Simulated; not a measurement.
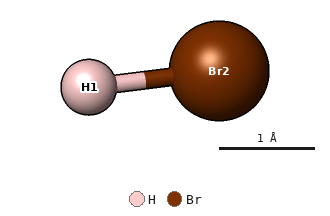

**Figure 1.** The starting structure (ball-and-stick view, seen at a tilt; atoms are numbered from 1 in the order of the input). Bond lengths as drawn: Br–H 1.43 Å.

## HBr: geometry relaxation

HBr, computed with RKS PBE0-D4/def2-TZVP.

Figures and captions count atoms from 1; the log counts them from 0 in places.

**Input**
```yaml
crystal:
  periodic: [false, false, false]
  atoms:
    - {symbol: H, position_ang: [1.655863, -0.533531, 1.149963]}
    - {symbol: Br, position_ang: [0.864568, -1.548898, 0.535141]}
basis:
  gaussian: {orbitals: def2-TZVP}
hamiltonian: {xc: pbe0, dispersion: d4}
relax: {f_tol: 0.005, max_steps: 200}
```

Run as:
```bash
dft run in.yaml --threads 8 --pin off --events-out ev --progress --plain --max-ram 19148MiB
```

**Output**
```
Functional definition: PBE0
  name "PBE0"
  cite "Adamo & Barone, J. Chem. Phys. 110, 6158 (1999) doi:10.1063/1.478522"
  cite "Perdew, Burke & Ernzerhof, Phys. Rev. Lett. 77, 3865 (1996) doi:10.1103/PhysRevLett.77.3865"
  parent pbe
  parameter a = 0.25
  parameter kappa = 0.804
  parameter beta = 0.06672455060314922
  exchange = (1 - a)*pbe_x(kappa = kappa, mu = beta*pi^2/3) + a*exact_x
  correlation = pbe_c(beta = beta)
457 factors; their error is unknown
mean field evaluation 1: about -70054.0294 eV, gradient 6.5e0 eV
mean field evaluation 2: about -70054.0942 eV, gradient 3.6e0 eV
mean field evaluation 4: about -70054.1304 eV, gradient 7.0e-2 eV
mean field evaluation 8: about -70054.5723 eV, gradient 6.2e-3 eV
mean field -70054.57231143 eV, -2574.4580477506 hartree, gradient 2.2e-5 eV, S^2 0.000000; 0 other end points of the search recorded, 0 dependent functions left out
the calculation of the forces begins
reference -70054.57232872 eV, -2574.4580483858 hartree; 18, 18 occupied and 36, 36 virtual orbitals, 457 factors
relax step   1: F+E_penalty+E_count = -70054.57783275 eV  Δ(F+E_penalty+E_count) = +0.000e0 eV  max|allowed force component| = 1.101e-1 eV/Å  Δτ_max = 0.0000 Å  (23 SCF iters, accepted)
these checks for a lower state are left out or cut short: starts, cluster_reference, orbital_swaps, neighbouring_geometries, increment
457 factors; their error is unknown
mean field evaluation 16: about -70054.1322 eV, gradient 1.8e-4 eV
mean field -70054.57276733 eV, -2574.4580645045 hartree, gradient 9.2e-6 eV, S^2 0.000000; 0 other end points of the search recorded, 0 dependent functions left out
the calculation of the forces begins
reference -70054.57278461 eV, -2574.4580651395 hartree; 18, 18 occupied and 36, 36 virtual orbitals, 457 factors
relax step   2: F+E_penalty+E_count = -70054.57828700 eV  Δ(F+E_penalty+E_count) = -4.542e-4 eV  max|allowed force component| = 1.951e-2 eV/Å  Δτ_max = 0.0025 Å  (29 SCF iters, accepted)
these checks for a lower state are left out or cut short: starts, cluster_reference, orbital_swaps, neighbouring_geometries, increment
457 factors; their error is unknown
mean field -70054.57278216 eV, -2574.4580650495 hartree, gradient 9.1e-6 eV, S^2 0.000000; 0 other end points of the search recorded, 0 dependent functions left out
the calculation of the forces begins
reference -70054.57279944 eV, -2574.4580656844 hartree; 18, 18 occupied and 36, 36 virtual orbitals, 457 factors
relax step   3: F+E_penalty+E_count = -70054.57830148 eV  Δ(F+E_penalty+E_count) = -1.448e-5 eV  max|allowed force component| = 1.012e-4 eV/Å  Δτ_max = 0.0005 Å  (29 SCF iters, accepted)
457 factors; their error is unknown
mean field evaluation 32: about -70054.1322 eV, gradient 1.2e-4 eV
```

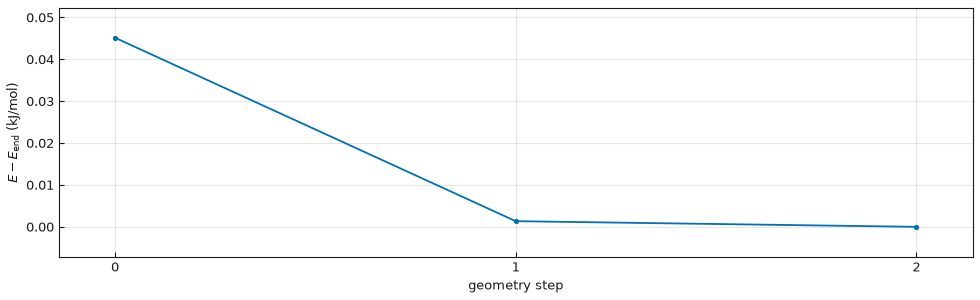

**Figure 2.** Progress of the relaxation, step by step (the first geometry is step 0 here and step 1 in the log). The atoms keep their places after the best rigid fit (all moves are under 0.005 Å). Among the contacts that change: H1–Br2 1.427 → 1.421 Å. The energy falls by 0.05 kJ/mol in 2 geometry steps. The largest force component goes from 0.11 to 0.0001 eV/Å. (Atoms are counted from 1 in the order of the input.)

```
mean field -70054.57278216 eV, -2574.4580650495 hartree, gradient 9.1e-6 eV, S^2 0.000000; 1 other end points of the search recorded, 0 dependent functions left out
the calculation of the forces begins
reference -70054.57279944 eV, -2574.4580656844 hartree; 18, 18 occupied and 36, 36 virtual orbitals, 457 factors
Total energy: -70054.57831875 eV, -2574.4582685156 hartree
Atom 0 at     1.654189    -0.535679     1.148662 Å, force     0.000079     0.000101     0.000061 eV/Å
Atom 1 at     0.866242    -1.546750     0.536442 Å, force    -0.000079    -0.000101    -0.000061 eV/Å
Dipole moment:     0.110015     0.141167     0.085479 e Å
```

**Trajectory as extended XYZ (Å, eV, eV/Å), 3 frames, from step=1 to step=3**
```
2
Properties=species:S:1:pos:R:3:forces:R:3 step=1 energy=-70054.57783
H     1.6559   -0.5335    1.1500   -0.0858  -0.1101  -0.0667
Br    0.8646   -1.5489    0.5351    0.0858   0.1101   0.0667
2
Properties=species:S:1:pos:R:3:forces:R:3 step=2 energy=-70054.57829
H     1.6545   -0.5353    1.1489   -0.0152  -0.0195  -0.0118
Br    0.8659   -1.5471    0.5362    0.0152   0.0195   0.0118
2
Properties=species:S:1:pos:R:3:forces:R:3 step=3 energy=-70054.57830
H     1.6542   -0.5357    1.1487    0.0001   0.0001   0.0001
Br    0.8662   -1.5468    0.5364   -0.0001  -0.0001  -0.0001
```

**Results in brief**

| quantity | value |
| --- | --- |
| outcome | converged |
| total energy | −70054.5783 eV |
| mean-field energy | −70054.5728 eV |
| dispersion energy | −0.0055 eV |
| SCF solution under orbital rotations | stable |
| largest force (length of the vector) at the end | under 0.001 eV/Å |
| dipole moment | 0.95 D |
| hardware | 8 threads of Intel Xeon @ 2.50GHz, 180 GiB of memory available, shared host |
| wall time | 2.1 s (CPU time 7 s) |
| peak memory | 0.51 GiB |
